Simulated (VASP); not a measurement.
# GaS with PBEsol + D3(BJ): from relaxation to properties, part 2 of 2

How well does PBEsol + D3(BJ) reproduce what experiment finds for GaS? The cell is relaxed first, and properties follow on it. The start is a cell from a database of measured crystal structures.

VASP 6.6.1, plane waves and PAW; the level of theory is named at each step.

So far, least gap on mesh and path (eV): step 5 (band structure (PBEsol + D3(BJ))) 1.28. The relaxed cell has a = 3.532, c = 14.994 Å (conventional setting).

### Step 8. Optical spectrum (PBEsol + D3(BJ))

LOPTICS sums transitions from filled to empty bands. The mesh is finer than in the run before. NBANDS is raised for it.

The input, INCAR:

```
SYSTEM = GaS
PREC = Accurate
ENCUT = 400
EDIFF = 1E-06
NELM = 100
ISMEAR = 0
SIGMA = 0.05
LREAL = .FALSE.
ALGO = Normal
GGA = PS
IVDW = 12
NBANDS = 102
LORBIT = 11
LWAVE = .FALSE.
LCHARG = .FALSE.
KPAR = 4
LOPTICS = .TRUE.
NEDOS = 1500
CSHIFT = 0.1
```

The input, POSCAR:

```
GaS
1.0
    3.5318761398      0.0000000000      0.0000000000
   -1.7659380699      3.0586944601      0.0000000000
    0.0000000000      0.0000000000     14.9942721555
Ga S
4 4
Direct
    0.3333333333      0.6666666667      0.1694662633
    0.6666666667      0.3333333333      0.6694662633
    0.3333333333      0.6666666667      0.3305337367
    0.6666666667      0.3333333333      0.8305337367
    0.3333333333      0.6666666667      0.5967427434
    0.6666666667      0.3333333333      0.0967427434
    0.3333333333      0.6666666667      0.9032572566
    0.6666666667      0.3333333333      0.4032572566
```

The input, KPOINTS:

```
Automatic mesh
0
Gamma
9 9 2
0 0 0
```

Potentials, in the order of the species: Ga_d and S (PBE family, release 64).

The run is started by

```sh
> mpirun -np 4 vasp_std
```

The job ended after 41 s (4 MPI ranks of Intel Xeon 6975P-C (Granite Rapids), shared host; peak memory 2.1 GiB; 2.6 min of CPU time).

These are independent-particle spectra without excitons or local fields, and fine structure depends on the mesh and on CSHIFT.

This step gave:

| Property | Result |
| --- | --- |
| bands | 102 |
| irreducible k-points | 24 |
| Fermi energy | 4.797 eV |
| pressure | -0.08431 GPa |

The imaginary dielectric function has structure finer than the step of the table below, so its rows give means over 1 eV, whole bins alone (the curve runs from 0 to 25.0 eV). Peaks (eV: height): xx 5.1: 18.6, 6.6: 10.3; zz 2.6: 3.57, 3.8: 13.4, 4.2: 15.4, 5.7: 10.9, 6.7: 10.4.

The imaginary dielectric function by photon energy; means over each step:

| photon energy (eV) | xx | zz |
| --- | --- | --- |
| 1 | 0.0599 | 0.121 |
| 2 | 0.188 | 0.916 |
| 3 | 1.90 | 3.28 |
| 4 | 7.60 | 11.8 |
| 5 | 16.3 | 8.89 |
| 6 | 11.4 | 8.55 |
| 7 | 9.27 | 8.14 |
| 8 | 5.61 | 5.25 |
| 9 | 2.78 | 2.69 |
| 10 | 2.19 | 2.78 |
| 11 | 1.74 | 2.53 |
| 12 | 1.16 | 1.80 |
| 13 | 0.802 | 1.19 |
| 14 | 0.587 | 0.885 |
| 15 | 0.450 | 0.655 |
| 16 | 0.433 | 0.479 |
| 17 | 0.363 | 0.478 |
| 18 | 0.318 | 0.381 |
| 19 | 0.300 | 0.397 |
| 20 | 0.343 | 0.362 |
| 21 | 0.217 | 0.209 |
| 22 | 0.212 | 0.207 |
| 23 | 0.166 | 0.159 |
| 24 | 0.141 | 0.156 |

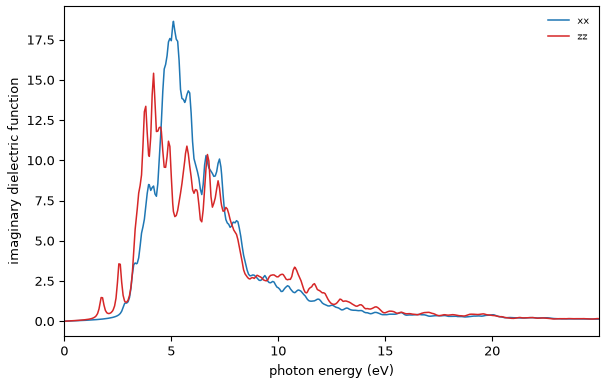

Imaginary dielectric function against photon energy.

Table of real dielectric function by photon energy:

| photon energy (eV) | xx | zz |
| --- | --- | --- |
| 0.0 | 7.99 | 8.03 |
| 2.5 | 10.5 | 11.6 |
| 5.0 | 7.70 | 0.135 |
| 7.5 | -4.89 | -1.84 |
| 10.0 | -2.21 | -0.845 |
| 12.5 | -1.20 | -1.27 |
| 15.0 | -0.396 | -0.513 |
| 17.5 | -0.00343 | -0.0818 |
| 20.0 | 0.194 | 0.0766 |
| 22.5 | 0.332 | 0.303 |

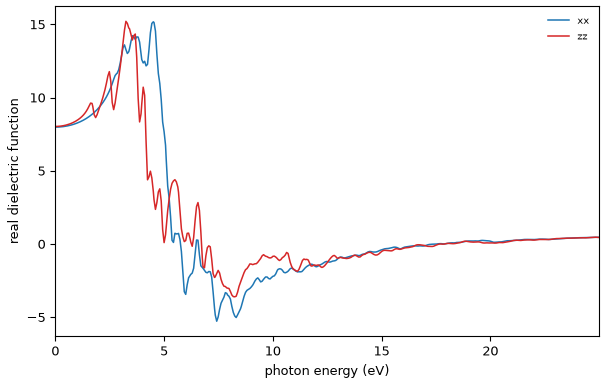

Real dielectric function, plotted against photon energy.

The mean of ε2 over directions passes 5 % of its top at 2.48 eV, against a least direct gap of 1.75 eV on this mesh, so the first direct transitions are weak, forbidden or few. The indirect gap (1.28 eV in the band run) doesn't show, since phonons are left out.

### Step 9. Band structure (PBEsol + D3(BJ) + SOC)

This step: PBEsol with D3(BJ), spin-orbit coupling; plane waves and PAW (Ga_d, S) (VASP 6.6.1).

Levels along the symmetry lines show where the bands peak and cross; KPOINTS_OPT computes them in the converged potential. Spin-orbit coupling needs spinors and the noncollinear program, where each band holds one electron.

The input, INCAR:

```
SYSTEM = GaS
PREC = Accurate
ENCUT = 400
EDIFF = 1E-06
NELM = 100
ISMEAR = 0
SIGMA = 0.05
LREAL = .FALSE.
ALGO = Normal
GGA = PS
IVDW = 12
LNONCOLLINEAR = .TRUE.
MAGMOM = 0 0 0 0 0 0 0 0 0 0 0 0 0 0 0 0 0 0 0 0 0 0 0 0
NBANDS = 94
GGA_COMPAT = .FALSE.
LASPH = .TRUE.
LSORBIT = .TRUE.
LORBIT = 11
LWAVE = .FALSE.
LCHARG = .FALSE.
KPAR = 2
NCORE = 2
```

POSCAR is that of step 8.

The input, KPOINTS:

```
Automatic mesh
0
Gamma
5 5 1
0 0 0
```

The input, KPOINTS_OPT:

```
Line mode
12
Line-mode
Reciprocal
  0.00000000   0.00000000   0.00000000 GAMMA
  0.50000000   0.00000000   0.00000000 M

  0.50000000   0.00000000   0.00000000 M
  0.33333333   0.33333333   0.00000000 K

  0.33333333   0.33333333   0.00000000 K
  0.00000000   0.00000000   0.00000000 GAMMA

  0.00000000   0.00000000   0.00000000 GAMMA
  0.00000000   0.00000000   0.50000000 A

  0.00000000   0.00000000   0.50000000 A
  0.50000000   0.00000000   0.50000000 L

  0.50000000   0.00000000   0.50000000 L
  0.33333333   0.33333333   0.50000000 H

  0.33333333   0.33333333   0.50000000 H
  0.00000000   0.00000000   0.50000000 A

  0.50000000   0.00000000   0.50000000 L
  0.50000000   0.00000000   0.00000000 M

  0.33333333   0.33333333   0.00000000 K
  0.33333333   0.33333333   0.50000000 H
```

The run is started by

```sh
> mpirun -np 4 vasp_ncl
```

Elapsed: 5.1 min, on 4 MPI ranks; peak memory 1.4 GiB; 20 min of CPU time.

LASPH is switched on together with spin-orbit coupling, so the change from the scalar run holds both.

Numbers from this step:

```yaml
scf_cycles: 15
bands: 94
irreducible_k_points: 5
free_energy_toten: -38.11 eV
fermi_energy: 4.810 eV
pressure: 0.04405 GPa
least_gap_on_mesh_and_path: 1.283 eV
least_direct_gap_on_mesh_and_path: 1.755 eV
conduction_bottom_at_k: 0.5, 0, 0
```

On-site spin-orbit energy by atom:

| atom | on-site spin-orbit energy (eV) |
| --- | --- |
| Ga1 | -0.0114 |
| Ga2 | -0.0114 |
| Ga3 | -0.0114 |
| Ga4 | -0.0114 |
| S5 | -0.0019 |
| S6 | -0.0019 |
| S7 | -0.0019 |
| S8 | -0.0019 |

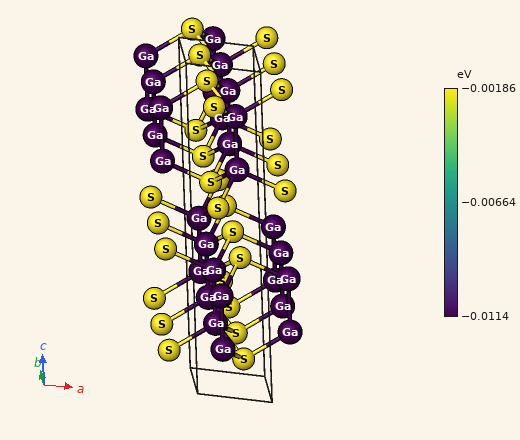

Atoms coloured by on-site spin-orbit energy. 1×3×1 cells are drawn. Some periodic images of atoms are drawn too.

The electronic bands at the labelled points (eV, zero at the valence-band top; v1 is the highest filled band, c1 the lowest empty one):

| point | v4 | v3 | v2 | v1 | c1 | c2 | c3 | c4 |
| --- | --- | --- | --- | --- | --- | --- | --- | --- |
| Γ | -1.43 | -1.43 | 0.00 | 0.00 | 1.76 | 1.76 | 2.50 | 2.50 |
| M | -2.54 | -2.54 | -1.83 | -1.83 | 1.28 | 1.28 | 1.51 | 1.51 |
| K | -2.18 | -2.18 | -2.16 | -2.16 | 1.33 | 1.33 | 2.05 | 2.05 |
| Γ | -1.43 | -1.43 | 0.00 | 0.00 | 1.76 | 1.76 | 2.50 | 2.50 |
| A | -0.85 | -0.85 | -0.85 | -0.85 | 2.25 | 2.25 | 2.25 | 2.25 |
| L | -2.18 | -2.18 | -2.18 | -2.18 | 1.55 | 1.55 | 1.55 | 1.55 |
| H | -1.99 | -1.99 | -1.97 | -1.97 | 1.62 | 1.62 | 1.64 | 1.64 |
| A | -0.85 | -0.85 | -0.85 | -0.85 | 2.25 | 2.25 | 2.25 | 2.25 |
| jump to L | -2.18 | -2.18 | -2.18 | -2.18 | 1.55 | 1.55 | 1.55 | 1.55 |
| M | -2.54 | -2.54 | -1.83 | -1.83 | 1.28 | 1.28 | 1.51 | 1.51 |
| jump to K | -2.18 | -2.18 | -2.16 | -2.16 | 1.33 | 1.33 | 2.05 | 2.05 |
| H | -1.99 | -1.99 | -1.97 | -1.97 | 1.62 | 1.62 | 1.64 | 1.64 |

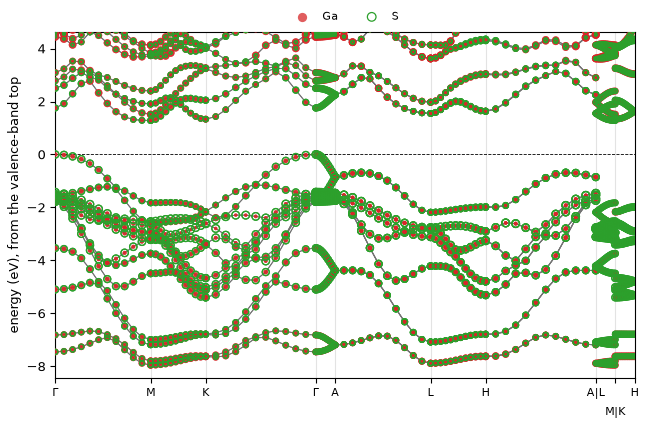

Electronic bands along the path; dots are coloured as in the legend, and their area grows with the weight.

The gap moves by -0.00 eV against PBEsol with D3(BJ), which ran on another mesh.

### Step 10. Starting orbitals for the hybrid

This step: PBEsol; plane waves and PAW (Ga_d, S) (VASP 6.6.1).

A hybrid converges badly from random orbitals, so a cheap semilocal run writes a WAVECAR on the same mesh first.

The input, INCAR:

```
SYSTEM = GaS
PREC = Accurate
ENCUT = 400
EDIFF = 1E-05
NELM = 100
ISMEAR = 0
SIGMA = 0.05
LREAL = .FALSE.
ALGO = Normal
GGA = PS
NBANDS = 47
LORBIT = 11
LWAVE = .TRUE.
LCHARG = .FALSE.
KPAR = 2
NCORE = 2
```

POSCAR is that of step 9.

KPOINTS is that of step 9.

The run is started by

```sh
> mpirun -np 4 vasp_std
```

It took 8.8 s on 4 MPI ranks; peak memory 0.64 GiB; 32 s of CPU time.

At this level the cell is under a pressure of 2.1 GPa, so at these settings it is away from equilibrium.

Numbers from this step:

```yaml
scf_cycles: 14
bands: 47
free_energy_toten: -36.02 eV
fermi_energy: 4.862 eV
pressure: 2.117 GPa
conduction_bottom_at_k: 0.4, 0, 0
gap_on_the_k_mesh: 1.332 eV
least_direct_gap_on_the_k_mesh: 1.75 eV
```

### Step 11. Band structure (HSE06)

This step: HSE06; plane waves and PAW (Ga_d, S) (VASP 6.6.1).

HSE06 mixes in a quarter of exact exchange at short range, at far higher cost; in semiconductors this cures much of the gap error, while metals seldom gain.

The input, INCAR:

```
SYSTEM = GaS
PREC = Accurate
ENCUT = 400
EDIFF = 1E-06
NELM = 100
ISMEAR = 0
SIGMA = 0.05
LREAL = .FALSE.
ALGO = Normal
LHFCALC = .TRUE.
AEXX = 0.25
GGA = PE
HFSCREEN = 0.2
LASPH = .TRUE.
NBANDS = 47
PRECFOCK = Fast
LORBIT = 11
LWAVE = .FALSE.
LCHARG = .FALSE.
KPAR = 2
```

POSCAR is that of step 10.

KPOINTS is that of step 10.

Edit KPOINTS_OPT of step 9 so:

```diff
@@ -1,3 +1,3 @@
 Line mode
-12
+6
 Line-mode
```

The WAVECAR or CHGCAR of an earlier step is read.

The run is started by

```sh
> mpirun -np 4 vasp_std
```

The job ended after 37 min (4 MPI ranks; peak memory 1.3 GiB).

The k-mesh is coarse for exact exchange; levels may shift by about 0.1 eV on a finer one.

This step gave:

* SCF cycles: 11
* bands: 48
* free energy (TOTEN): -39.98 eV
* Fermi energy: 4.448 eV
* least gap on mesh and path: 2.111 eV
* least direct gap on mesh and path: 2.918 eV
* conduction bottom at k: 0.5, 0, 0

The electronic bands at the labelled points (eV, zero at the valence-band top; v1 is the highest filled band, c1 the lowest empty one):

| point | v4 | v3 | v2 | v1 | c1 | c2 | c3 | c4 |
| --- | --- | --- | --- | --- | --- | --- | --- | --- |
| Γ | -1.70 | -1.59 | -1.59 | 0.00 | 2.92 | 3.65 | 3.92 | 4.25 |
| M | -2.91 | -2.78 | -2.67 | -1.90 | 2.11 | 2.58 | 2.78 | 3.50 |
| K | -2.85 | -2.85 | -2.25 | -2.25 | 2.13 | 2.85 | 4.42 | 4.42 |
| Γ | -1.70 | -1.59 | -1.59 | 0.00 | 2.92 | 3.65 | 3.92 | 4.25 |
| A | -1.63 | -1.63 | -0.84 | -0.84 | 3.38 | 3.38 | 4.05 | 4.05 |
| L | -2.99 | -2.99 | -2.26 | -2.26 | 2.41 | 2.41 | 3.04 | 3.04 |
| H | -3.12 | -3.12 | -2.10 | -2.10 | 2.44 | 2.44 | 4.13 | 4.13 |
| A | -1.63 | -1.63 | -0.84 | -0.84 | 3.38 | 3.38 | 4.05 | 4.05 |
| jump to L | -2.99 | -2.99 | -2.26 | -2.26 | 2.41 | 2.41 | 3.04 | 3.04 |
| M | -2.91 | -2.78 | -2.67 | -1.90 | 2.11 | 2.58 | 2.78 | 3.50 |
| jump to K | -2.85 | -2.85 | -2.25 | -2.25 | 2.13 | 2.85 | 4.42 | 4.42 |
| H | -3.12 | -3.12 | -2.10 | -2.10 | 2.44 | 2.44 | 4.13 | 4.13 |

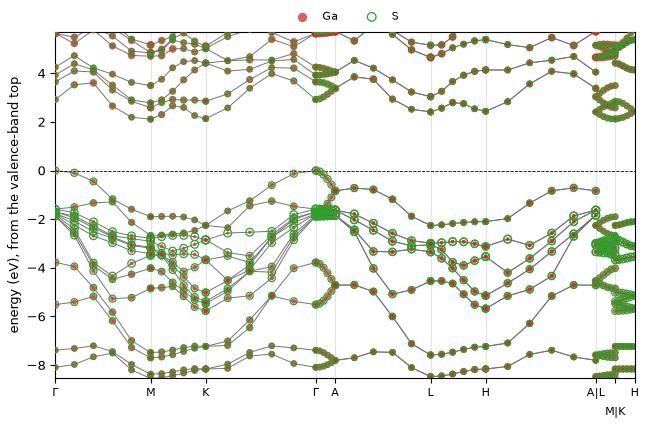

Electronic bands along the path; dots are coloured as in the legend, and their area grows with the weight.

Force by atom:

| atom | x (eV/Å) | y (eV/Å) | z (eV/Å) | size |
| --- | --- | --- | --- | --- |
| Ga1 | 0.000 | 0.000 | -0.217 | 0.217 |
| Ga2 | 0.000 | 0.000 | -0.217 | 0.217 |
| Ga3 | 0.000 | 0.000 | 0.217 | 0.217 |
| Ga4 | 0.000 | 0.000 | 0.217 | 0.217 |
| S5 | 0.000 | 0.000 | 0.180 | 0.180 |
| S6 | 0.000 | 0.000 | 0.180 | 0.180 |
| S7 | 0.000 | 0.000 | -0.180 | 0.180 |
| S8 | 0.000 | 0.000 | -0.180 | 0.180 |

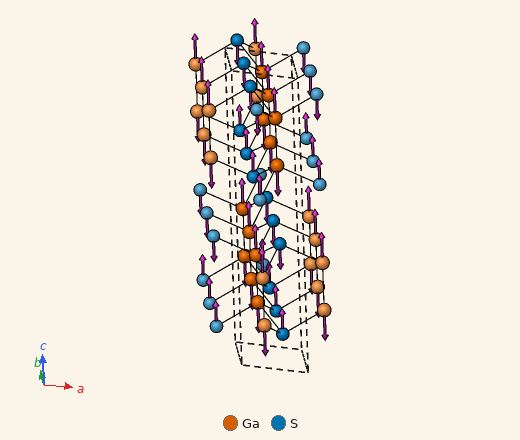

Force as arrows, the longest 0.217 eV/Å. 1×3×1 cells are drawn. Some periodic images of atoms are drawn too.

The gap moves by +0.83 eV against PBEsol with D3(BJ), which ran on another mesh.

### Step 12. Band structure (TB-mBJ)

This step: TB-mBJ; plane waves and PAW (Ga_d, S) (VASP 6.6.1).

Levels along the symmetry lines show where the bands peak and cross; KPOINTS_OPT computes them in the converged potential. TB-mBJ is a local potential fitted to gaps: it costs far less than a hybrid but gives no energy.

The input, INCAR:

```
SYSTEM = GaS
PREC = Accurate
ENCUT = 400
EDIFF = 1E-06
NELM = 150
ISMEAR = 0
SIGMA = 0.05
LREAL = .FALSE.
ALGO = Normal
METAGGA = MBJ
LASPH = .TRUE.
NBANDS = 59
LORBIT = 11
LWAVE = .FALSE.
LCHARG = .FALSE.
KPAR = 4
```

POSCAR is that of step 11.

The input, KPOINTS:

```
Automatic mesh
0
Gamma
6 6 2
0 0 0
```

Edit KPOINTS_OPT of step 11 so:

```diff
@@ -1,3 +1,3 @@
 Line mode
-6
+12
 Line-mode
```

The run is started by

```sh
> mpirun -np 4 vasp_std
```

Elapsed: 2.1 min, on 4 MPI ranks; peak memory 1.3 GiB.

This functional is a potential without an energy, so its energies, forces and stress mean nothing and are not read.

Numbers from this step:

```
SCF cycles                        : 49
bands                             : 59
irreducible k-points              : 14
Fermi energy                      : 4.968 eV
least gap on mesh and path        : 2.011 eV
least direct gap on mesh and path : 2.937 eV
```

The electronic bands at the labelled points (eV, zero at the valence-band top; v1 is the highest filled band, c1 the lowest empty one):

| point | v4 | v3 | v2 | v1 | c1 | c2 | c3 | c4 |
| --- | --- | --- | --- | --- | --- | --- | --- | --- |
| Γ | -1.60 | -1.60 | -1.54 | 0.00 | 2.94 | 3.50 | 3.92 | 4.24 |
| M | -2.72 | -2.41 | -2.26 | -1.65 | 2.01 | 2.61 | 2.69 | 3.40 |
| K | -2.50 | -2.50 | -1.98 | -1.98 | 2.13 | 2.67 | 4.22 | 4.22 |
| Γ | -1.60 | -1.60 | -1.54 | 0.00 | 2.94 | 3.50 | 3.92 | 4.24 |
| A | -1.63 | -1.63 | -0.69 | -0.69 | 3.29 | 3.29 | 4.05 | 4.05 |
| L | -2.65 | -2.65 | -1.94 | -1.94 | 2.29 | 2.29 | 3.04 | 3.04 |
| H | -2.71 | -2.71 | -1.86 | -1.86 | 2.37 | 2.37 | 3.95 | 3.95 |
| A | -1.63 | -1.63 | -0.69 | -0.69 | 3.29 | 3.29 | 4.05 | 4.05 |
| jump to L | -2.65 | -2.65 | -1.94 | -1.94 | 2.29 | 2.29 | 3.04 | 3.04 |
| M | -2.72 | -2.41 | -2.26 | -1.65 | 2.01 | 2.61 | 2.69 | 3.40 |
| jump to K | -2.50 | -2.50 | -1.98 | -1.98 | 2.13 | 2.67 | 4.22 | 4.22 |
| H | -2.71 | -2.71 | -1.86 | -1.86 | 2.37 | 2.37 | 3.95 | 3.95 |

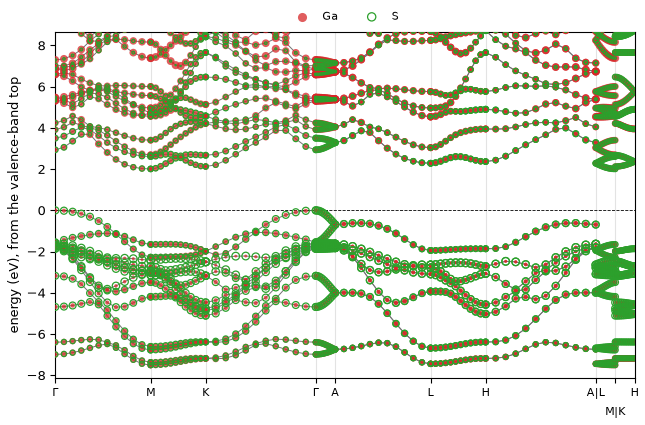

Electronic bands along the path; dots are coloured as in the legend, and their area grows with the weight.

The gap moves by +0.73 eV against PBEsol with D3(BJ).

### Step 13. What came out

```json
{
 "relaxed volume": "20.25 Å³/atom",
 "relaxed conventional cell a, b, c": "3.532, 3.532, 14.994 Å; angles 90.0, 90.0, 120.0°",
 "space group after relaxing, within 0.02 Å": "P6_3/mmc (No. 194)",
 "band gap": "1.28 eV, indirect (least direct gap of that run 1.75 eV)",
 "gap among the points of the DOS mesh alone, an upper bound": "1.29 eV",
 "highest zone-centre mode": "369 cm⁻¹",
 "strongest peak of ε2, mean over directions": "4.94 eV",
 "ε1 at zero frequency, no local fields, mean": "8.00",
 "band gap (PBEsol + D3(BJ) + SOC)": "1.28 eV, indirect (least direct gap of that run 1.76 eV)",
 "band gap (HSE06)": "2.11 eV, indirect (least direct gap of that run 2.92 eV)",
 "band gap (TB-mBJ)": "2.01 eV, indirect (least direct gap of that run 2.94 eV)"
}
```

**Reading.** With PBEsol + D3(BJ), GaS relaxes to 20.25 Å³/atom in space group P6_3/mmc (held by the symmetry of the run) and has an indirect gap of 1.28 eV (2.11 eV with HSE06). Against the listed cell the volume lies -6.1 % (a -1.5 %, c -3.3 %). Vibrations at Γ (PBEsol + D3(BJ)): The highest mode in this list at Γ, 368.6 cm⁻¹, has its largest share on Ga (52 % of the kinetic energy). Band structure (PBEsol + D3(BJ) + SOC): The path shows an indirect gap of 1.28 eV (valence top at Γ, conduction bottom at M). The least direct gap is 1.76 eV. Band structure (HSE06): On this path the gap is indirect, 2.11 eV, with the valence top at Γ and the conduction bottom at M. The least direct gap is 2.92 eV. Band structure (TB-mBJ): The path shows an indirect gap of 2.01 eV (valence top at Γ, conduction bottom at M). The least direct gap is 2.94 eV. The other levels ran on the cell relaxed with PBEsol + D3(BJ), and without spin-orbit coupling unless named. The gaps belong to a cell whose volume lies -6.1 % from the listed one, and gaps move with volume, which bears on their distance from experiment. LASPH was switched on together with spin-orbit coupling, so shifts put down to the coupling hold both changes. Semilocal functionals usually underestimate gaps. Modes at Γ alone can't show that the crystal is stable at other wave vectors, and the LO-TO splitting is not included. No search among competing phases was made, and a listed structure need not be the one stable at ambient conditions. All values are for a static lattice at zero temperature.

Comparison with the measured values:

| quantity | measured | PBEsol with D3(BJ) | PBEsol with D3(BJ), spin-orbit coupling | HSE06 | TB-mBJ |
| --- | --- | --- | --- | --- | --- |
| band gap (least gap) (eV) | 2.58 | 1.28 (-1.30 eV) | 1.28 (-1.30 eV) | 2.11 (-0.47 eV) | 2.01 (-0.57 eV) |

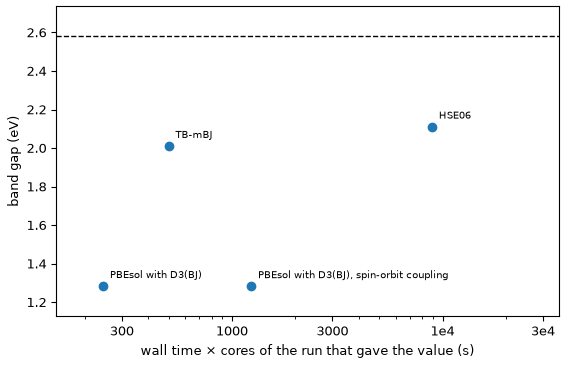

The band gap by level, against the cost of each run; the dashed line is the measured value.

Measured values from pmc:11054839 (2024).

Verdict: For the band gap, of the levels listed nearest comes HSE06 (-0.47 eV, a clear miss) and farthest PBEsol with D3(BJ), spin-orbit coupling (-1.30 eV, a clear miss). An optical gap can lie under the band gap by the exciton's binding. Zero-point and thermal motion shift the measured gap.

[Lines on the potential files, build, host, timing and source positions are cut from VASP's logs without a mark.]

[Logs are printed without paths, hosts, clocks, repeated set-up lines and the standing remarks that a program may print on its own settings, such as how far it seeks lower states.]

[Hosts, paths, dates, database ids (printed as entryN), source tags and the programs' standing remarks are cut or masked in the printed files.]

[A measured line is paired with the nearest computed mode of its activity, which favours agreement.]

[In band tables of VASP the shares of atoms and orbitals are scaled to a sum of 1 inside the atoms' spheres.]
